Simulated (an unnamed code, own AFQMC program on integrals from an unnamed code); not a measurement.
# GaB₂H (singlet): quantum Monte Carlo beside coupled cluster at scale of all distances = 1.529, cc-pVDZ

How near does AFQMC come to the top of the ladder for GaB₂H (singlet)?

Computed with the unnamed code, Gaussian basis, and an in-house AFQMC program on its integrals; all values are calculated. Level: cc-pVDZ, frozen cores.

To be run: PBE (unrestricted); r2SCAN (unrestricted); PBE0 (unrestricted); B3LYP (unrestricted); wB97M-V (unrestricted); B2PLYP (unrestricted); CCSD(T) on RHF; CCSDT(Q) on RHF; Phaseless AFQMC, CISD trial on RHF; UHF; CCSD(T) on UHF; CCSDT(Q) on UHF; Phaseless AFQMC, CISD trial on UHF.

15 further runs of the same task are left out: 4 that didn't finish, 11 set aside as unsound or not needed. Runs told in other sessions of the task aren't counted.

## (1) The geometry

The geometry derives from a PBE0/def2-TZVP stationary point (not a proven minimum). All distances are scaled together. No spin-orbit coupling is included. The filled d shell of Ga may be among the frozen orbitals whatever the setting's name suggests.

4 atoms, charge 0, spin multiplicity 1.

Atoms are counted from 1 here; the program's logs count them from 0.

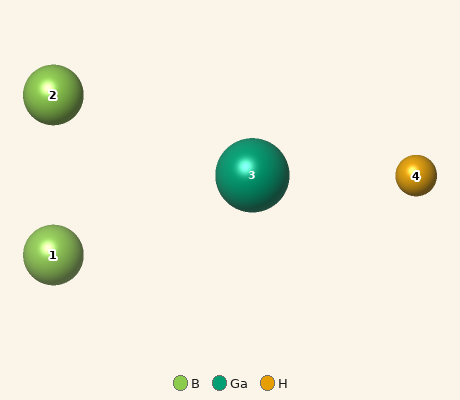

The geometry (boron green, gallium teal, hydrogen amber); atoms are numbered from 1 in the order of the file.

## (2) PBE (unrestricted)

in.yaml reads:

```yaml
crystal:
  periodic: [false, false, false]
  atoms:
    - {symbol: B, position_ang: [0.000000, -1.160857, 2.230425]}
    - {symbol: B, position_ang: [0.000000, 1.160857, 2.230425]}
    - {symbol: Ga, position_ang: [0.000000, 0.000000, -0.648074]}
    - {symbol: H, position_ang: [0.000000, 0.000000, -3.016636]}
basis:
  gaussian: {orbitals: cc-pVDZ}
magnetization: {spin_polarized: true, initial_magnetization: 0}
hamiltonian: {xc: {name: PBE}}
output: {orbitals: {seedname: orbitals}}
```

The run is started by

```bash
> dft run in.yaml --threads 1 --pin off --events-out ev --progress --plain --max-ram 1382MiB
```

Log:

```text
Functional definition: PBE
  name "PBE"
  cite "Perdew, Burke & Ernzerhof, Phys. Rev. Lett. 77, 3865 (1996) doi:10.1103/PhysRevLett.77.3865"
  parent pbe
  parameter kappa = 0.804
  parameter beta = 0.06672455060314922
  exchange = pbe_x(kappa = kappa, mu = beta*pi^2/3)
  correlation = pbe_c(beta = beta)
744 factors; their error is unknown
mean field evaluation 1: about -53723.2153 eV, gradient 1.2e1 eV
mean field evaluation 2: about -53708.0322 eV, gradient 3.5e1 eV
mean field evaluation 4: about -53722.7496 eV, gradient 1.1e1 eV
mean field evaluation 8: about -53724.7679 eV, gradient 1.8e-3 eV
mean field evaluation 16: about -53724.8252 eV, gradient 5.0e-1 eV
mean field evaluation 32: about -53725.4723 eV, gradient 1.3e-2 eV
mean field evaluation 64: about -53725.4691 eV, gradient 4.3e-2 eV
mean field evaluation 96: about -53724.9416 eV, gradient 3.3e-1 eV
mean field evaluation 128: about -53724.6677 eV, gradient 4.1e-1 eV
mean field evaluation 160: about -53723.8183 eV, gradient 6.6e0 eV
mean field evaluation 192: about -53725.3293 eV, gradient 1.2e0 eV
mean field evaluation 224: about -53724.9443 eV, gradient 3.0e-1 eV
mean field -53725.47243005 eV, -1974.3746953713 hartree, gradient 7.3e-6 eV, S^2 1.015781; 19 other end points of the search recorded, 0 dependent functions left out
reference -53725.47246752 eV, -1974.3746967480 hartree; 21, 21 occupied and 39, 39 virtual orbitals, 744 factors
Total energy: -53725.47246752 eV, -1974.3746967480 hartree
```

It took 12 s on 1 thread of AMD EPYC 9R45 (Zen 5), shared host.

From the report: ⟨S²⟩ of the determinant 1.016 (pure singlet: 0.00). The determinant of PBE (⟨S²⟩ 1.02) is far from a pure spin state, so its energy mixes those of several spin states; that is harmless only where they are near-degenerate.

## (3) r2SCAN (unrestricted)

Changes to in.yaml since step 2:

```diff
@@ -10,3 +10,2 @@
 magnetization: {spin_polarized: true, initial_magnetization: 0}
-hamiltonian: {xc: {name: PBE}}
-output: {orbitals: {seedname: orbitals}}
+hamiltonian: {xc: {name: r2SCAN}}
```

The command is unchanged.

Log, shortened:

```text
Functional definition: r2SCAN
  name "r2SCAN"
  cite "Furness, Kaplan, Ning, Perdew & Sun, J. Phys. Chem. Lett. 11, 8208 (2020) doi:10.1021/acs.jpclett.0c02405"
  cite "Furness, Kaplan, Ning, Perdew & Sun, J. Phys. Chem. Lett. 11, 9248 (2020) doi:10.1021/acs.jpclett.0c03077"
  parent r2scan
[...]
744 factors; their error is unknown
[...]
mean field -53733.97142790 eV, -1974.6870277814 hartree, gradient 8.5e-6 eV, S^2 1.162278; 28 other end points of the search recorded, 0 dependent functions left out
reference -53733.97144157 eV, -1974.6870282836 hartree; 21, 21 occupied and 39, 39 virtual orbitals, 744 factors
Total energy: -53733.97144157 eV, -1974.6870282836 hartree
```

It took 40 s on 1 thread of AMD EPYC 9R45 (Zen 5), shared host.

From the report: ⟨S²⟩ of the determinant 1.162 (pure singlet: 0.00). The determinant of r2SCAN (⟨S²⟩ 1.16) is far from a pure spin state, so its energy mixes those of several spin states; that is harmless only where they are near-degenerate.

## (4) PBE0 (unrestricted)

Changes to in.yaml since step 3:

```diff
@@ -10,2 +10,3 @@
 magnetization: {spin_polarized: true, initial_magnetization: 0}
-hamiltonian: {xc: {name: r2SCAN}}
+hamiltonian: {xc: {name: PBE0}}
+output: {orbitals: {seedname: orbitals}}
```

The command is unchanged.

Log, shortened:

```text
Functional definition: PBE0
  name "PBE0"
  cite "Adamo & Barone, J. Chem. Phys. 110, 6158 (1999) doi:10.1063/1.478522"
  cite "Perdew, Burke & Ernzerhof, Phys. Rev. Lett. 77, 3865 (1996) doi:10.1103/PhysRevLett.77.3865"
  parent pbe
[...]
633 factors; integrals over basis functions are off by at most 1.6e-3 eV
[...]
mean field -53726.38439322 eV, -1974.4082093996 hartree, gradient 9.1e-6 eV, S^2 1.043462; 16 other end points of the search recorded, 0 dependent functions left out
reference -53726.38442061 eV, -1974.4082104062 hartree; 21, 21 occupied and 39, 39 virtual orbitals, 633 factors
Total energy: -53726.38442061 eV, -1974.4082104062 hartree
```

Wall time 11 s (1 thread of AMD EPYC 9R45 (Zen 5), shared host).

From the report: ⟨S²⟩ of the determinant 1.043 (pure singlet: 0.00). The determinant of PBE0 (⟨S²⟩ 1.04) is far from a pure spin state, so its energy mixes those of several spin states; that is harmless only where they are near-degenerate.

## (5) B3LYP (unrestricted)

Changes to in.yaml since step 4:

```diff
@@ -10,3 +10,2 @@
 magnetization: {spin_polarized: true, initial_magnetization: 0}
-hamiltonian: {xc: {name: PBE0}}
-output: {orbitals: {seedname: orbitals}}
+hamiltonian: {xc: {name: B3LYP}}
```

The command is unchanged.

Log, shortened:

```text
Functional definition: B3LYP
  name "B3LYP"
  cite "Stephens, Devlin, Chabalowski & Frisch, J. Phys. Chem. 98, 11623 (1994) doi:10.1021/j100096a001"
  cite "Becke, Phys. Rev. A 38, 3098 (1988) doi:10.1103/PhysRevA.38.3098"
  cite "Lee, Yang & Parr, Phys. Rev. B 37, 785 (1988) doi:10.1103/PhysRevB.37.785"
  cite "Vosko, Wilk & Nusair, Can. J. Phys. 58, 1200 (1980) doi:10.1139/p80-159"
[...]
633 factors; integrals over basis functions are off by at most 1.6e-3 eV
[...]
mean field -53737.16622669 eV, -1974.8044344712 hartree, gradient 8.7e-6 eV, S^2 1.017351; 22 other end points of the search recorded, 0 dependent functions left out
reference -53737.16646421 eV, -1974.8044432000 hartree; 21, 21 occupied and 39, 39 virtual orbitals, 633 factors
Total energy: -53737.16646421 eV, -1974.8044432000 hartree
```

Wall time 13 s (1 thread of AMD EPYC 9R45 (Zen 5), shared host).

From the report: ⟨S²⟩ of the determinant 1.017 (pure singlet: 0.00). The determinant of B3LYP (⟨S²⟩ 1.02) is far from a pure spin state, so its energy mixes those of several spin states; that is harmless only where they are near-degenerate.

## (6) wB97M-V (unrestricted)

Changes to in.yaml since step 5:

```diff
@@ -10,2 +10,3 @@
 magnetization: {spin_polarized: true, initial_magnetization: 0}
-hamiltonian: {xc: {name: B3LYP}}
+hamiltonian: {xc: {name: wB97M-V}}
+output: {orbitals: {seedname: orbitals}}
```

The command is unchanged.

Log, shortened:

```text
Functional definition: wB97M-V
  name "wB97M-V"
  cite "Mardirossian & Head-Gordon, J. Chem. Phys. 144, 214110 (2016) doi:10.1063/1.4952647"
  cite "Becke, J. Chem. Phys. 107, 8554 (1997) doi:10.1063/1.475007"
  cite "Vydrov & Van Voorhis, J. Chem. Phys. 133, 244103 (2010) doi:10.1063/1.3521275"
  # Of w^i u^j: cxij and so on, Table III.
[...]
  gx(w, u) = 1 - cx + cx01*u + cx10*w
  gss(w, u) = css00 + css04*u^4 + css10*w + css20*w^2 + css43*w^4*u^3
  gos(w, u) = cos00 + cos10*w + (cos20 + cos21*u)*w^2 + (cos60 + cos61*u)*w^6
[...]
      + integral(e_c_pw_mod_opposite_spin*gos(b97_w_opposite, b97_u_opposite)) + vv10(b, c)
633 factors; integrals over basis functions are off by at most 1.6e-3 eV
194 factors; integrals over basis functions are off by at most 1.4e-5 eV
[...]
mean field -53731.52464940 eV, -1974.5971103299 hartree, gradient 6.0e-6 eV, S^2 0.829219; 10 other end points of the search recorded, 0 dependent functions left out
reference -53731.52469222 eV, -1974.5971119035 hartree; 21, 21 occupied and 39, 39 virtual orbitals, 633 factors
Total energy: -53731.52469222 eV, -1974.5971119035 hartree
```

Run time: 22 s. Hardware: 1 thread of AMD EPYC 9R45 (Zen 5), shared host; peak memory 0.28 GiB.

From the report: ⟨S²⟩ of the determinant 0.829 (pure singlet: 0.00). The determinant of wB97M-V (⟨S²⟩ 0.83) is far from a pure spin state, so its energy mixes those of several spin states; that is harmless only where they are near-degenerate.

## (7) B2PLYP (unrestricted)

Changes to in.yaml since step 6:

```diff
@@ -10,3 +10,3 @@
 magnetization: {spin_polarized: true, initial_magnetization: 0}
-hamiltonian: {xc: {name: wB97M-V}}
-output: {orbitals: {seedname: orbitals}}
+hamiltonian: {xc: {name: B2PLYP}}
+correlation: {electrons: outside_noble_gas}
```

Launched as before.

Log, shortened:

```text
Functional definition: B2PLYP
  name "B2PLYP"
  cite "Grimme, J. Chem. Phys. 124, 034108 (2006) doi:10.1063/1.2148954"
  cite "Becke, Phys. Rev. A 38, 3098 (1988) doi:10.1103/PhysRevA.38.3098"
  cite "Lee, Yang & Parr, Phys. Rev. B 37, 785 (1988) doi:10.1103/PhysRevB.37.785"
[...]
633 factors; integrals over basis functions are off by at most 1.6e-3 eV
[...]
mean field -53720.70220540 eV, -1974.1993928486 hartree, gradient 2.8e-6 eV, S^2 1.125271; 14 other end points of the search recorded, 0 dependent functions left out
16 core orbitals not correlated: weight in the atoms' cores, before any rotation towards them, 1.000 or more for the frozen orbitals, at most 0.000 for the correlated occupied ones
reference -53720.70235700 eV, -1974.1993984200 hartree; 5, 5 occupied and 39, 39 virtual orbitals, 633 factors
second order -5.78733897 eV of doubles, -0.00000000 eV of singles
Total energy: -53722.26493852 eV, -1974.2568222317 hartree
```

It took 9.5 s on 1 thread of AMD EPYC 9R45 (Zen 5), shared host.

From the report: ⟨S²⟩ of the determinant 1.125 (pure singlet: 0.00). The determinant of B2PLYP (⟨S²⟩ 1.13) is far from a pure spin state, so its energy mixes those of several spin states; that is harmless only where they are near-degenerate.

## (8) CCSD(T) on RHF

Changes to in.yaml since step 7:

```diff
@@ -9,4 +9,3 @@
   gaussian: {orbitals: cc-pVDZ}
-magnetization: {spin_polarized: true, initial_magnetization: 0}
-hamiltonian: {xc: {name: B2PLYP}}
-correlation: {electrons: outside_noble_gas}
+magnetization: {spin_polarized: false}
+correlation: {method: ccsd_t, electrons: outside_noble_gas, hamiltonian_folder: ham}
```

The command is unchanged.

Log, shortened:

```text
Functional definition: HF
  name "HF"
  cite "Fock, Z. Phys. 61, 126 (1930) doi:10.1007/BF01340294"
  parent pbe
[...]
633 factors; integrals over basis functions are off by at most 1.6e-3 eV
[...]
mean field -53682.20224010 eV, -1972.7845452202 hartree, gradient 6.7e-7 eV, S^2 0.000000; 13 other end points of the search recorded, 0 dependent functions left out; unrestricted orbitals would lower it
determinant -53682.20224010 eV, -1972.7845452202 hartree, with singles and doubles -53688.65451841 eV, -1973.0216620746 hartree
determinant -53680.85281630 eV, -1972.7349548102 hartree, with singles and doubles -53688.15574540 eV, -1973.0033325044 hartree
determinant -53679.31680026 eV, -1972.6785072619 hartree, with singles and doubles -53686.78523722 eV, -1972.9529672578 hartree
determinant -53678.42040395 eV, -1972.6455653049 hartree, with singles and doubles -53686.19172140 eV, -1972.9311559536 hartree
determinant -53682.20224010 eV, -1972.7845452202 hartree, with singles and doubles -53688.65571780 eV, -1973.0217061514 hartree
determinant -53680.85281630 eV, -1972.7349548102 hartree, with singles and doubles -53688.16104622 eV, -1973.0035273061 hartree
16 core orbitals not correlated: weight in the atoms' cores, before any rotation towards them, 1.000 or more for the frozen orbitals, at most 0.000 for the correlated occupied ones
reference -53682.20224010 eV, -1972.7845452202 hartree; 5, 5 occupied and 39, 39 virtual orbitals, 633 factors
second order -4.57009727 eV of doubles, -0.00000000 eV of singles
cycle   1  -6.45348268 eV  change   -5.0e-6 eV  update   3.8e-6
perturbative correction -0.26712631 eV, -0.0098167108 hartree
Total energy: -53688.92284909 eV, -1973.0315230450 hartree
```

Wall time 2.3 s (1 thread of AMD EPYC 9R45 (Zen 5), shared host).

From the report: correlation -6.7206 eV; T1 0.033; largest double amplitude 0.14.

This run also writes the integrals to the folder ham.

## (9) CCSDT(Q) on RHF

Changes to in.yaml since step 8:

```diff
@@ -10,2 +10,2 @@
 magnetization: {spin_polarized: false}
-correlation: {method: ccsd_t, electrons: outside_noble_gas, hamiltonian_folder: ham}
+correlation: {method: ccsdt_q, electrons: outside_noble_gas}
```

Launched as before.

Log, shortened:

```text
Functional definition: HF
  name "HF"
  cite "Fock, Z. Phys. 61, 126 (1930) doi:10.1007/BF01340294"
  parent pbe
[...]
1177 factors; integrals over basis functions are off by at most 2.6e-7 eV
[...]
mean field -53682.20225111 eV, -1972.7845456247 hartree, gradient 3.8e-6 eV, S^2 0.000000; 13 other end points of the search recorded, 0 dependent functions left out; unrestricted orbitals would lower it
determinant -53682.20225111 eV, -1972.7845456247 hartree, with singles and doubles -53688.65454176 eV, -1973.0216629328 hartree
determinant -53680.85282588 eV, -1972.7349551623 hartree, with singles and doubles -53688.15576783 eV, -1973.0033333287 hartree
determinant -53679.31680768 eV, -1972.6785075344 hartree, with singles and doubles -53686.78525731 eV, -1972.9529679960 hartree
determinant -53678.42041755 eV, -1972.6455658048 hartree, with singles and doubles -53686.19175023 eV, -1972.9311570134 hartree
determinant -53682.20225111 eV, -1972.7845456247 hartree, with singles and doubles -53688.65574065 eV, -1973.0217069910 hartree
determinant -53680.85282588 eV, -1972.7349551623 hartree, with singles and doubles -53688.16106926 eV, -1973.0035281528 hartree
16 core orbitals not correlated: weight in the atoms' cores, before any rotation towards them, 1.000 or more for the frozen orbitals, at most 0.000 for the correlated occupied ones
reference -53682.20225111 eV, -1972.7845456247 hartree; 5, 5 occupied and 39, 39 virtual orbitals, 1177 factors
second order -4.57014224 eV of doubles, -0.00000000 eV of singles
cycle   1  -5.66306076 eV  change    -1.1e0 eV  update   1.4e-1
[...]
cycle  54  -6.79740961 eV  change   -4.6e-7 eV  update   4.1e-7
perturbative correction -0.03022467 eV, -0.0011107363 hartree
Total energy: -53689.02988539 eV, -1973.0354565567 hartree
```

It took 11 s on 1 thread of AMD EPYC 9R45 (Zen 5), shared host; peak memory 0.29 GiB.

From the report: correlation -6.8276 eV; T1 0.039; largest double amplitude 0.18.

## (10) Phaseless AFQMC, CISD trial on RHF

It reads the integrals that the CCSD(T) run on this determinant wrote.

The run is started by

```bash
> afqmc ham --method phaseless --trial cisd --walkers 60 --populations 1 --least-time 40 --time-step 0.005 --steps-per-block 50 --equilibration-blocks 40 --max-blocks 300 --target-error 0.00076 --factor-cut 1e-05 --seed 7097 --release-times 0.24,0.51,0.99,1.62,2.4 --release-step 0.03 --release-every 4 --taylor-order 6
```

Log:

```text
orbitals 44  electrons 5 5  factors 326 of 633
reference energy -1972.78454522 Eh
CCSD correlation -0.23716053 Eh in 21 cycles, weight of the determinant in the CISD state 0.7559
energy of the start -1973.021706 Eh
 block  time / (1/Eh)  mean weight  energy / Eh
     1     0.250  0.9983  -1973.015511
     2     0.500  1.0001  -1973.015284
     3     0.750  1.0008  -1973.016917
     4     1.000  0.9994  -1973.017052
     5     1.250  1.0015  -1973.016965
     6     1.500  0.9984  -1973.019990
     7     1.750  1.0022  -1973.024919
     8     2.000  0.9998  -1973.026947
     9     2.250  0.9994  -1973.036134
    10     2.500  1.0004  -1973.029843
    11     2.750  1.0006  -1973.026885
    16     4.000  1.0036  -1973.032973
    21     5.250  0.9971  -1973.025906
    26     6.500  1.0027  -1973.036917
    31     7.750  0.9996  -1973.033634
    36     9.000  0.9993  -1973.024750
    41    10.250  0.9998  -1973.024725
    46    11.500  1.0026  -1973.024108
    51    12.750  1.0020  -1973.037462
    56    14.000  1.0007  -1973.029984
    61    15.250  0.9993  -1973.040769
    66    16.500  0.9998  -1973.031012
    71    17.750  0.9999  -1973.033383
    76    19.000  1.0008  -1973.028724
    81    20.250  0.9999  -1973.028670
    86    21.500  1.0003  -1973.034418
    91    22.750  0.9984  -1973.035893
    96    24.000  0.9999  -1973.025110
   101    25.250  0.9993  -1973.036697
   106    26.500  1.0001  -1973.032413
   111    27.750  0.9989  -1973.026179
   116    29.000  0.9992  -1973.027806
   121    30.250  0.9988  -1973.042012
   126    31.500  1.0011  -1973.024686
   131    32.750  0.9999  -1973.033997
   136    34.000  1.0037  -1973.036762
   141    35.250  0.9983  -1973.011947
   146    36.500  1.0018  -1973.037341
   151    37.750  1.0011  -1973.035660
   156    39.000  0.9993  -1973.024382
   161    40.250  0.9993  -1973.024120
   166    41.500  0.9985  -1973.022275
   171    42.750  0.9993  -1973.036062
   176    44.000  0.9993  -1973.030285
   181    45.250  0.9974  -1973.032708
   186    46.500  0.9996  -1973.016332
   191    47.750  1.0003  -1973.035018
   196    49.000  0.9999  -1973.023111
   201    50.250  0.9986  -1973.028510
   206    51.500  0.9994  -1973.027005
   211    52.750  1.0005  -1973.025271
   216    54.000  1.0017  -1973.033301
blocks merged  error / Eh  count
     1  0.000508  180
     2  0.000636  90
     4  0.000724  45
     8  0.000752  22
    16  0.000688  11
released: time / (1/Eh)  energy / Eh  error  mean overlap
  0.24  -1973.031994  0.001082  0.9811
  0.51  -1973.033050  0.001291  0.9807
  0.99  -1973.033363  0.001394  0.9786
  1.62  -1973.031230  0.001218  1.0404
  2.40  -1973.035439  0.001485  1.0169
energy -1973.031106 +/- 0.000752 Eh
```

Hardware: 1 thread of AMD EPYC 9R45 (Zen 5), shared host.

Energy -53688.9115 ± 0.0205 eV. Caveats: constraint bias not in the error.

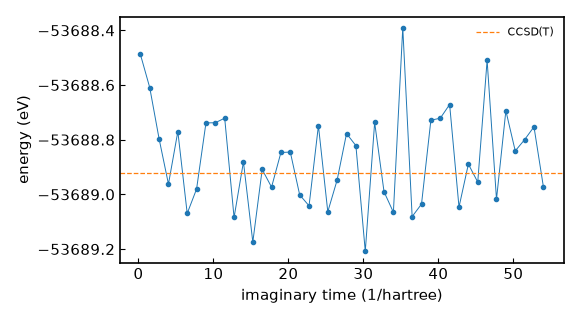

Block energies along the walk.

## (11) UHF

Changes to in.yaml since step 9:

```diff
@@ -9,3 +9,4 @@
   gaussian: {orbitals: cc-pVDZ}
-magnetization: {spin_polarized: false}
-correlation: {method: ccsdt_q, electrons: outside_noble_gas}
+magnetization: {spin_polarized: true, initial_magnetization: 0}
+hamiltonian: {xc: hf}
+output: {orbitals: {seedname: orbitals}}
```

The run is started by

```bash
> dft run in.yaml --threads 1 --pin off --events-out ev --progress --plain --max-ram 1382MiB
```

Log, shortened:

```text
Functional definition: HF
  name "HF"
  cite "Fock, Z. Phys. 61, 126 (1930) doi:10.1007/BF01340294"
  parent pbe
[...]
633 factors; integrals over basis functions are off by at most 1.6e-3 eV
[...]
mean field -53683.07090890 eV, -1972.8164682095 hartree, gradient 4.6e-6 eV, S^2 1.567319; 14 other end points of the search recorded, 0 dependent functions left out
reference -53683.07090890 eV, -1972.8164682095 hartree; 21, 21 occupied and 39, 39 virtual orbitals, 633 factors
Total energy: -53683.07090890 eV, -1972.8164682095 hartree
```

It took 4.5 s on 1 thread of AMD EPYC 9R45 (Zen 5), shared host.

From the report: ⟨S²⟩ of the determinant 1.567 (pure singlet: 0.00). The determinant of HF (⟨S²⟩ 1.57) is far from a pure spin state, so its energy mixes those of several spin states; that is harmless only where they are near-degenerate.

(Part 1 of 2 ends here.)
